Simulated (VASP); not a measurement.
# GaSb with LDA: from relaxation to properties, part 3 of 3

Wanted: the relaxed cell of GaSb and its properties. The start is a computed cell from the Materials Project.

VASP 6.6.1; LDA; plane waves and PAW (Ga_d, Sb).

So far, gap on the k-mesh (eV): step 2 (relaxing cell and atoms (LDA)) 0.111; step 3 (second relaxation) 0.110; step 6 (density of states (LDA)) 0.111. The relaxed cell has a = 6.051 Å (conventional setting).

### Step 7. Zone-centre phonons (LDA)

Zone-centre modes test whether the atoms sit at a minimum within this cell. IBRION = 8 takes the force constants from linear response, which needs tightly converged orbitals.

The input, INCAR:

```
SYSTEM = GaSb
PREC = Accurate
ENCUT = 400
EDIFF = 1E-08
NELM = 100
ISMEAR = 1
SIGMA = 0.2
LREAL = .FALSE.
ALGO = Normal
GGA = CA
NBANDS = 15
LORBIT = 11
LWAVE = .FALSE.
LCHARG = .FALSE.
KPAR = 2
IBRION = 8
ISIF = 2
```

The input, POSCAR:

```
GaSb
1.0
    0.0000000000      3.0255603118      3.0255603118
    3.0255603118      0.0000000000      3.0255603118
    3.0255603118      3.0255603118      0.0000000000
Ga Sb
1 1
Direct
    0.0000000000      0.0000000000      0.0000000000
    0.7500000000      0.7500000000      0.7500000000
```

The input, KPOINTS:

```
Automatic mesh
0
Gamma
11 11 11
0 0 0
```

PAW data sets: Ga_d and Sb (LDA family, release 64).

Command:

```sh
$ mpirun -np 2 vasp_std
```

Log:

```text
[... set-up lines as in an earlier step ...]
 entering main loop
       N       E                     dE             d eps       ncg     rms          rms(c)
DAV:   1     0.768301328529E+02    0.76830E+02   -0.76384E+03  1696   0.129E+03
DAV:   2    -0.277717361196E+01   -0.79607E+02   -0.76975E+02  1960   0.279E+02
DAV:   3    -0.869338820024E+01   -0.59162E+01   -0.59036E+01  2023   0.651E+01
DAV:   4    -0.879830815146E+01   -0.10492E+00   -0.10491E+00  2068   0.982E+00
DAV:   5    -0.880086114724E+01   -0.25530E-02   -0.25529E-02  2202   0.136E+00    0.344E+00
DAV:   6    -0.870945999352E+01    0.91401E-01   -0.75945E-02  2462   0.447E+00    0.200E+00
DAV:   7    -0.867260146403E+01    0.36859E-01   -0.53338E-02  1960   0.185E+00    0.295E-01
DAV:   8    -0.867235319439E+01    0.24827E-03   -0.48169E-03  2125   0.851E-01    0.100E-01
DAV:   9    -0.867243097048E+01   -0.77776E-04   -0.34875E-04  2020   0.166E-01    0.400E-02
DAV:  10    -0.867242386626E+01    0.71042E-05   -0.17300E-05  2173   0.363E-02    0.140E-02
DAV:  11    -0.867242606811E+01   -0.22018E-05   -0.43746E-06  1961   0.195E-02    0.527E-03
DAV:  12    -0.867242603516E+01    0.32942E-07   -0.22919E-07  2114   0.345E-03    0.115E-03
DAV:  13    -0.867242604645E+01   -0.11285E-07   -0.20607E-08  2058   0.136E-03    0.698E-04
DAV:  14    -0.867242604616E+01    0.28604E-09   -0.72637E-10  1323   0.347E-04
   1 F= -.86724260E+01 E0= -.86725893E+01  d E =0.489627E-03
 Linear response reoptimize wavefunctions to high precision
DAV:   1    -0.867242604609E+01    0.77307E-10   -0.40095E-10  1491   0.189E-04
 Linear response DOF=           2
 Linear response progress:
  Degree of freedom:   1/  2
       N       E                     dE             d eps       ncg     rms          rms(c)
RMM:   1    -0.168225073682E+00   -0.16823E+00    0.93424E-02  8051   0.848E+00
RMM:   2    -0.166874173687E+00    0.13509E-02   -0.29116E-02 12114   0.135E+00    0.408E-02
RMM:   3    -0.166844636558E+00    0.29537E-04   -0.34885E-03 12479   0.425E-01    0.268E-02
RMM:   4    -0.166752534754E+00    0.92102E-04   -0.13427E-03 13691   0.200E-01    0.137E-02
RMM:   5    -0.166778484653E+00   -0.25950E-04   -0.30325E-05 13327   0.506E-02    0.472E-03
RMM:   6    -0.166789404928E+00   -0.10920E-04   -0.20716E-05 13476   0.211E-02    0.488E-04
RMM:   7    -0.166779788372E+00    0.96166E-05    0.19158E-05 13154   0.909E-03    0.654E-04
RMM:   8    -0.166784447136E+00   -0.46588E-05    0.25740E-06 13241   0.415E-03    0.214E-04
RMM:   9    -0.166786216377E+00   -0.17692E-05   -0.81440E-08 13238   0.193E-03    0.751E-05
RMM:  10    -0.166786739528E+00   -0.52315E-06   -0.42516E-07 13458   0.957E-04    0.246E-05
RMM:  11    -0.166786775130E+00   -0.35601E-07    0.30831E-07 13493   0.467E-04    0.868E-06
RMM:  12    -0.166786839544E+00   -0.64414E-07    0.29712E-07 13379   0.247E-04    0.510E-06
RMM:  13    -0.166786894068E+00   -0.54524E-07    0.54386E-08 13635   0.135E-04    0.311E-06
RMM:  14    -0.166786933875E+00   -0.39807E-07    0.63086E-09 13528   0.785E-05    0.207E-06
RMM:  15    -0.166786925518E+00    0.83564E-08    0.24736E-08 13363   0.508E-05    0.109E-06
 first order change of Fermi-energy   0.88576E-05
 force on displaced ion       1 direction 1 :  -8.284  -0.000  -0.000
 Linear response progress:
  Degree of freedom:   2/  2
       N       E                     dE             d eps       ncg     rms          rms(c)
RMM:   1    -0.293707646734E-01   -0.29371E-01    0.51625E-04 12860   0.141E+00
RMM:   2    -0.265076864474E-01    0.28631E-02   -0.38651E-03 11904   0.396E-01    0.681E-02
RMM:   3    -0.264373244127E-01    0.70362E-04   -0.25132E-04 13041   0.106E-01    0.364E-02
RMM:   4    -0.264567344255E-01   -0.19410E-04   -0.62884E-05 13131   0.450E-02    0.459E-03
RMM:   5    -0.264604961563E-01   -0.37617E-05   -0.97601E-06 13667   0.155E-02    0.296E-03
RMM:   6    -0.264524494007E-01    0.80468E-05   -0.96841E-08 13107   0.491E-03    0.621E-04
RMM:   7    -0.264517736778E-01    0.67572E-06    0.23119E-08 13512   0.146E-03    0.278E-04
RMM:   8    -0.264515325910E-01    0.24109E-06   -0.22743E-08 13002   0.526E-04    0.813E-05
RMM:   9    -0.264515149006E-01    0.17690E-07   -0.17715E-09 13524   0.199E-04    0.357E-05
RMM:  10    -0.264515010317E-01    0.13869E-07    0.55072E-09 12903   0.772E-05    0.439E-06
RMM:  11    -0.264515114816E-01   -0.10450E-07    0.18532E-10 13264   0.309E-05    0.445E-06
RMM:  12    -0.264515070287E-01    0.44529E-08   -0.41750E-11 12681   0.157E-05    0.755E-07
 first order change of Fermi-energy   0.20273E-03
 force on displaced ion       2 direction 1 :  -8.288   0.000   0.000
 Linear response finished
```

Wall time 94 s (2 MPI ranks of Intel Xeon 6975P-C (Granite Rapids), shared host); peak memory 0.76 GiB.

Parts of OUTCAR (step 7):

```text
   k-points           NKPTS =     56   k-points in BZ     NKDIM =     56   number of bands    NBANDS=     15

   NELECT =      18.0000    total number of electrons

  Total       -0.0062398     -0.0062398     -0.0062398      0.0000000      0.0000000      0.0000000
  in kB       -0.1804809     -0.1804809     -0.1804809      0.0000000      0.0000000      0.0000000
  external PRESSURE =      -0.1804809 kB  Pullay stress =       0.0000000 kB

 POSITION                                       TOTAL-FORCE (eV/Angst)
 -----------------------------------------------------------------------------------
      0.00000      0.00000      0.00000        -0.000000     -0.000000      0.000000
      4.53834      4.53834      4.53834         0.000000      0.000000     -0.000000
 -----------------------------------------------------------------------------------
    total drift:                               -0.000001     -0.000001     -0.000001

 Eigenvectors and eigenvalues of the dynamical matrix
 ----------------------------------------------------

   1 f  =    6.758328 THz    42.463828 2PiTHz  225.433560 cm-1    27.950187 meV
             X         Y         Z           dx          dy          dz
      0.000000  0.000000  0.000000     0.000000    0.797325    0.000000
      4.538340  4.538340  4.538340     0.000000   -0.603550    0.000000

   2 f  =    6.758328 THz    42.463828 2PiTHz  225.433560 cm-1    27.950187 meV
             X         Y         Z           dx          dy          dz
      0.000000  0.000000  0.000000     0.797325    0.000000    0.000000
      4.538340  4.538340  4.538340    -0.603550    0.000000    0.000000

   3 f  =    6.758328 THz    42.463828 2PiTHz  225.433560 cm-1    27.950187 meV
             X         Y         Z           dx          dy          dz
      0.000000  0.000000  0.000000     0.000000    0.000000    0.797325
      4.538340  4.538340  4.538340     0.000000    0.000000   -0.603550

   4 f/i=    0.000932 THz     0.005857 2PiTHz    0.031094 cm-1     0.003855 meV
             X         Y         Z           dx          dy          dz
      0.000000  0.000000  0.000000    -0.603550    0.000000    0.000000
      4.538340  4.538340  4.538340    -0.797325    0.000000    0.000000

   5 f/i=    0.000932 THz     0.005857 2PiTHz    0.031094 cm-1     0.003855 meV
             X         Y         Z           dx          dy          dz
      0.000000  0.000000  0.000000     0.000000   -0.603550    0.000000
      4.538340  4.538340  4.538340     0.000000   -0.797325    0.000000

   6 f/i=    0.000932 THz     0.005857 2PiTHz    0.031094 cm-1     0.003855 meV
             X         Y         Z           dx          dy          dz
      0.000000  0.000000  0.000000     0.000000    0.000000   -0.603550
      4.538340  4.538340  4.538340     0.000000    0.000000   -0.797325

 ELASTIC MODULI CONTR FROM IONIC RELAXATION (kBar)
 Direction    XX          YY          ZZ          XY          YZ          ZX
 --------------------------------------------------------------------------------
 XX          -0.0000     -0.0000     -0.0000      0.0000      0.0000      0.0000
 YY          -0.0000     -0.0000     -0.0000      0.0000      0.0000      0.0000
 ZZ          -0.0000     -0.0000     -0.0000      0.0000      0.0000      0.0000
 XY           0.0000      0.0000      0.0000   -183.6955      0.0000      0.0000
 YZ           0.0000      0.0000      0.0000      0.0000   -183.6955      0.0000
 ZX           0.0000      0.0000      0.0000      0.0000      0.0000   -183.6955
 --------------------------------------------------------------------------------

[... 7 parts as in an earlier step ...]

[... 3 further parts left out ...]
```

Energies printed during the response cycles are not total energies of the cell. The gap is under twice the smearing width, so the edge states are partly filled and the run can't tell a small gap from a semimetal. Methfessel-Paxton smearing is not meant for a cell with a gap.

Numbers from this step:

* bands: 15
* pressure of the cell: -0.01805 GPa
* largest force of the cell: 0 eV/Å
* Fermi energy: 5.073 eV
* gap on the k-mesh: 0.1115 eV
* least direct gap on the k-mesh: 0.1115 eV

Transverse limit, no LO-TO splitting. The modes at Γ (shares of kinetic energy by element, %):

| mode | frequency (cm⁻¹) | symmetry | Ga % | Sb % |
| --- | --- | --- | --- | --- |
| 1 | 0.0 | acoustic | 36 | 64 |
| 2 | 0.0 | acoustic | 36 | 64 |
| 3 | 0.0 | acoustic | 36 | 64 |
| 4 | 225.4 | T2 | 64 | 36 |
| 5 | 225.4 | T2 | 64 | 36 |
| 6 | 225.4 | T2 | 64 | 36 |

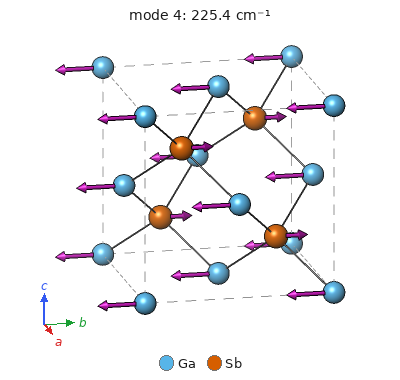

Displacement patterns of mode 4 at Γ; arrows are exaggerated. Bonds to atoms that aren't drawn are left out. Some periodic images of atoms are drawn too.

The three acoustic modes come out at zero, and all others are real. By the characters of their eigenvectors the optical modes sort into (cm⁻¹) Raman active: T2 225; infrared active: T2 225.

### Step 8. Independent-particle dielectric function (LDA)

LOPTICS sums transitions from filled to empty bands. NBANDS is raised for it.

The input, INCAR:

```
SYSTEM = GaSb
PREC = Accurate
ENCUT = 400
EDIFF = 1E-06
NELM = 100
ISMEAR = 0
SIGMA = 0.05
LREAL = .FALSE.
ALGO = Normal
GGA = CA
NBANDS = 25
LORBIT = 11
LWAVE = .FALSE.
LCHARG = .FALSE.
KPAR = 2
LOPTICS = .TRUE.
NEDOS = 1500
CSHIFT = 0.1
```

POSCAR is that of step 7.

KPOINTS is that of step 7.

Command:

```sh
$ mpirun -np 2 vasp_std
```

Log:

```text
[... set-up lines as in an earlier step ...]
 entering main loop
       N       E                     dE             d eps       ncg     rms          rms(c)
DAV:   1     0.977354575210E+02    0.97735E+02   -0.65806E+03  3100   0.771E+02
DAV:   2     0.230691933224E+01   -0.95429E+02   -0.88777E+02  2896   0.235E+02
DAV:   3    -0.855973431657E+01   -0.10867E+02   -0.10774E+02  3463   0.548E+01
DAV:   4    -0.879725566313E+01   -0.23752E+00   -0.23739E+00  3278   0.876E+00
DAV:   5    -0.880106230319E+01   -0.38066E-02   -0.38063E-02  3783   0.109E+00    0.344E+00
DAV:   6    -0.870971399597E+01    0.91348E-01   -0.46899E-02  4023   0.267E+00    0.197E+00
DAV:   7    -0.867279411371E+01    0.36920E-01   -0.34226E-02  3461   0.110E+00    0.311E-01
DAV:   8    -0.867255518226E+01    0.23893E-03   -0.44364E-03  3252   0.490E-01    0.126E-01
DAV:   9    -0.867263705056E+01   -0.81868E-04   -0.33898E-04  3391   0.112E-01    0.494E-02
DAV:  10    -0.867262398719E+01    0.13063E-04   -0.21455E-05  3418   0.349E-02    0.138E-02
DAV:  11    -0.867262553057E+01   -0.15434E-05   -0.30101E-06  3310   0.106E-02    0.847E-03
DAV:  12    -0.867262544623E+01    0.84333E-07   -0.22822E-07  2285   0.252E-03
   1 F= -.86726254E+01 E0= -.86726151E+01  d E =-.205979E-04
 optical routines
 imaginary and real dielectric function
 recalculating local potential from charge density
 direction            1
 direction            2
 direction            3
```

Elapsed: 11 s, on 2 MPI ranks; peak memory 0.42 GiB; 20 s of CPU time.

Parts of OUTCAR (step 8):

```text
   k-points           NKPTS =     56   k-points in BZ     NKDIM =     56   number of bands    NBANDS=     25

   NELECT =      18.0000    total number of electrons

 E-fermi :   5.0893

 k-point     1 :       0.0000    0.0000    0.0000
  band No.  band energies     occupation
    ...
      5     -10.1322      2.00000
      6      -6.7264      2.00000
      7       5.0239      1.93556
      8       5.0239      1.93556
      9       5.0239      1.93556
     10       5.1353      0.19331
     11       7.7642      0.00000
     12       7.7642      0.00000
     13       7.7642      0.00000
     14      10.6644      0.00000
    ...

  Total       -0.0123536     -0.0123536     -0.0123536      0.0000000      0.0000000     -0.0000000
  in kB       -0.3573187     -0.3573187     -0.3573187      0.0000000      0.0000000     -0.0000000
  external PRESSURE =      -0.3573187 kB  Pullay stress =       0.0000000 kB

  FREE ENERGIE OF THE ION-ELECTRON SYSTEM (eV)
  ---------------------------------------------------
  free  energy   TOTEN  =        -8.6726254462 eV

  energy  without entropy=       -8.6726048483  energy(sigma->0) =       -8.67261515

 plasma frequency squared (from intraband transitions) (eV^2)
  --------------------------------------------------------------------------------------
       0.000       0.000       0.000
       0.000       0.000       0.000
       0.000      -0.000       0.000

[... 12 parts as in an earlier step ...]

[... 5 further parts left out ...]
```

With so small a gap the low-energy part of the spectrum hangs on the few k-points near the gap and is not converged. These are independent-particle spectra without excitons or local fields, and fine structure depends on the mesh and on CSHIFT.

This step gave:

```
bands                          : 25
Fermi energy                   : 5.089 eV
pressure                       : -0.03573 GPa
gap on the k-mesh              : 0.1114 eV
least direct gap on the k-mesh : 0.1114 eV
```

The imaginary dielectric function, xx has structure finer than the step of the table below, so its rows give means over 1 eV, whole bins alone (the curve runs from 0 to 25.0 eV). Peaks (eV: height): 0.1: 165, 3.5: 32.0.

Imaginary dielectric function, xx against photon energy; means over each step:

| photon energy (eV) | imaginary dielectric function, xx |
| --- | --- |
| 1 | 9.22 |
| 2 | 15.9 |
| 3 | 20.2 |
| 4 | 18.0 |
| 5 | 8.74 |
| 6 | 4.86 |
| 7 | 2.45 |
| 8 | 1.94 |
| 9 | 1.18 |
| 10 | 0.790 |
| 11 | 0.608 |
| 12 | 0.446 |
| 13 | 0.286 |
| 14 | 0.252 |
| 15 | 0.170 |
| 16 | 0.138 |
| 17 | 0.140 |
| 18 | 0.142 |
| 19 | 0.153 |
| 20 | 0.137 |
| 21 | 0.107 |
| 22 | 0.0799 |
| 23 | 0.0701 |
| 24 | 0.0632 |

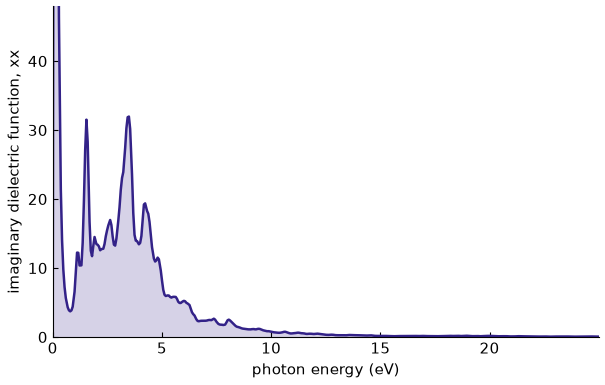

Imaginary dielectric function, xx against photon energy. Below 1 eV the curve runs off the scale.

Table of real dielectric function, xx by photon energy:

| photon energy (eV) | real dielectric function, xx |
| --- | --- |
| 0 | 233 |
| 2 | 10.5 |
| 4 | -1.20 |
| 6 | -4.83 |
| 8 | -2.13 |
| 10 | -1.55 |
| 12 | -0.667 |
| 14 | -0.230 |
| 16 | 0.122 |
| 18 | 0.346 |
| 20 | 0.410 |
| 22 | 0.495 |
| 24 | 0.596 |

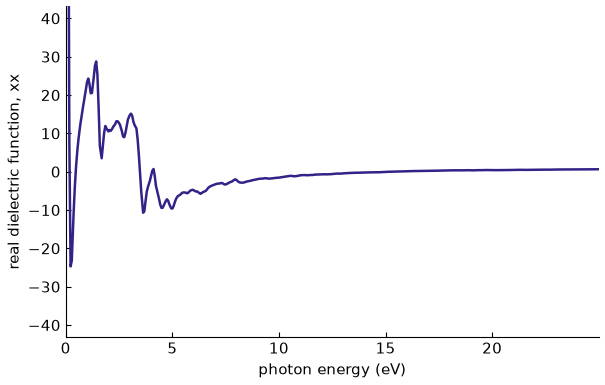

Real dielectric function, xx, plotted against photon energy. Below 1 eV the curve runs off the scale.

The mean of ε2 over directions passes 5 % of its top at 0.06 eV, against a least direct gap of 0.11 eV on this mesh; what lies under the gap is the tail of the broadening by CSHIFT.

### Step 9. Total energy, forces and stress (LDA), changed input

A single point gives energy, forces and stress at these settings. Some settings are moved from the usual, to see what they do.

The input, INCAR:

```
SYSTEM = GaSb
PREC = Accurate
ENCUT = 700
EDIFF = 1E-06
NELM = 100
ISMEAR = 0
SIGMA = 0.05
LREAL = .FALSE.
ALGO = Normal
GGA = CA
NBANDS = 15
LORBIT = 11
LWAVE = .FALSE.
LCHARG = .FALSE.
KPAR = 2
ISIF = 2
```

POSCAR is that of step 8.

The input, KPOINTS:

```
Automatic mesh
0
Gamma
3 3 3
0 0 0
```

Command:

```sh
$ mpirun -np 2 vasp_std
```

Log:

```text
[... set-up lines as in an earlier step ...]
 entering main loop
       N       E                     dE             d eps       ncg     rms          rms(c)
DAV:   1     0.986615360952E+02    0.98662E+02   -0.10704E+04   120   0.195E+03
DAV:   2    -0.227573064064E+00   -0.98889E+02   -0.95820E+02   148   0.379E+02
DAV:   3    -0.805995038017E+01   -0.78324E+01   -0.78126E+01   127   0.800E+01
DAV:   4    -0.820943997164E+01   -0.14949E+00   -0.14946E+00   155   0.121E+01
DAV:   5    -0.821246086009E+01   -0.30209E-02   -0.30209E-02   149   0.156E+00    0.360E+00
DAV:   6    -0.808042071531E+01    0.13204E+00   -0.11105E-01   180   0.512E+00    0.213E+00
DAV:   7    -0.802948490686E+01    0.50936E-01   -0.80156E-02   120   0.198E+00    0.386E-01
DAV:   8    -0.802912221100E+01    0.36270E-03   -0.75698E-03   142   0.104E+00    0.139E-01
DAV:   9    -0.802932536491E+01   -0.20315E-03   -0.62832E-04   156   0.318E-01    0.475E-02
DAV:  10    -0.802931007526E+01    0.15290E-04   -0.44637E-05   156   0.882E-02    0.122E-02
DAV:  11    -0.802931742854E+01   -0.73533E-05   -0.73058E-06   134   0.218E-02    0.973E-03
DAV:  12    -0.802931735359E+01    0.74958E-07   -0.24565E-07    81   0.408E-03
   1 F= -.80293174E+01 E0= -.80284841E+01  d E =-.166641E-02
```

It took 3.4 s on 2 MPI ranks; peak memory 0.34 GiB.

From OUTCAR (step 9):

```text
   k-points           NKPTS =      4   k-points in BZ     NKDIM =      4   number of bands    NBANDS=     15

   ENCUT  =  700.0 eV  51.45 Ry    7.17 a.u.   9.23  9.23  9.23*2*pi/ulx,y,z

   NELECT =      18.0000    total number of electrons

 E-fermi :   5.1818

 k-point     1 :       0.0000    0.0000    0.0000
  band No.  band energies     occupation
    ...
      5     -10.1283      2.00000
      6      -6.6345      2.00000
      7       5.1275      1.87550
      8       5.1275      1.87550
      9       5.1275      1.87550
     10       5.2133      0.37350
     11       7.8033      0.00000
     12       7.8033      0.00000
     13       7.8033      0.00000
     14      10.7026      0.00000
    ...

  Total        0.4752864      0.4752864      0.4752864      0.0000000     -0.0000000      0.0000000
  in kB       13.7473357     13.7473357     13.7473357      0.0000000     -0.0000000      0.0000000
  external PRESSURE =      13.7473357 kB  Pullay stress =       0.0000000 kB

 POSITION                                       TOTAL-FORCE (eV/Angst)
 -----------------------------------------------------------------------------------
      0.00000      0.00000      0.00000         0.000000      0.000000      0.000000
      4.53834      4.53834      4.53834        -0.000000     -0.000000     -0.000000
 -----------------------------------------------------------------------------------
    total drift:                                0.000000      0.000000      0.000000

  FREE ENERGIE OF THE ION-ELECTRON SYSTEM (eV)
  ---------------------------------------------------
  free  energy   TOTEN  =        -8.0293173536 eV

  energy  without entropy=       -8.0276509450  energy(sigma->0) =       -8.02848415

[... 3 parts as in an earlier step ...]

[... 10 further parts left out ...]
```

The run converged; its settings lie outside those of the reference runs, so its numbers are set aside.

Against the sound run on this cell (independent-particle dielectric function (LDA)) the energy at zero smearing moves by +322.1 meV an atom and the pressure by +1.41 GPa.

Settings moved from the usual: ENCUT = 700 and k-mesh = 3×3×3.

The mesh holds 4 irreducible points against 56.

### Step 10. Results

| Quantity | Value |
| --- | --- |
| relaxed volume | 27.70 Å³/atom |
| relaxed conventional cell a, b, c | 6.051, 6.051, 6.051 Å |
| space group after relaxing, within 0.02 Å | F-43m (No. 216) |
| band gap | 0.110 eV, direct |
| gap among the points of the DOS mesh alone, an upper bound | 0.111 eV |
| highest zone-centre mode | 225 cm⁻¹ |
| strongest peak of ε2, mean over directions | 0.114 eV |

In words: With LDA, GaSb relaxes to 27.70 Å³/atom in space group F-43m (held by the symmetry of the run) and has a direct gap of 0.110 eV. Bands along the symmetry lines (LDA): The path shows a direct gap of 0.11 eV (valence top at Γ, conduction bottom at Γ). Zone-centre phonons (LDA): The highest mode in this list at Γ, 225.4 cm⁻¹, has its largest share on Ga (64 % of the kinetic energy). Spin-orbit coupling is left out, and with elements this heavy it would split and shift bands near the edges, and it can change the kind of a small gap. Modes at Γ alone can't show that the crystal is stable at other wave vectors, and the LO-TO splitting is not included. No search among competing phases was made, and a listed structure need not be the one stable at ambient conditions. All values are for a static lattice at zero temperature.

[Lines on the potential files, build, host, timing and source positions are cut from VASP's logs without a mark.]

[Logs are printed without paths, hosts, clocks, repeated set-up lines and the standing remarks that a program may print on its own settings, such as how far it seeks lower states.]

[Hosts, paths, dates, database ids (printed as entryN), source tags and the programs' standing remarks are cut or masked in the printed files.]

[A measured line is paired with the nearest computed mode of its activity, which favours agreement.]

[In band tables of VASP the shares of atoms and orbitals are scaled to a sum of 1 inside the atoms' spheres.]
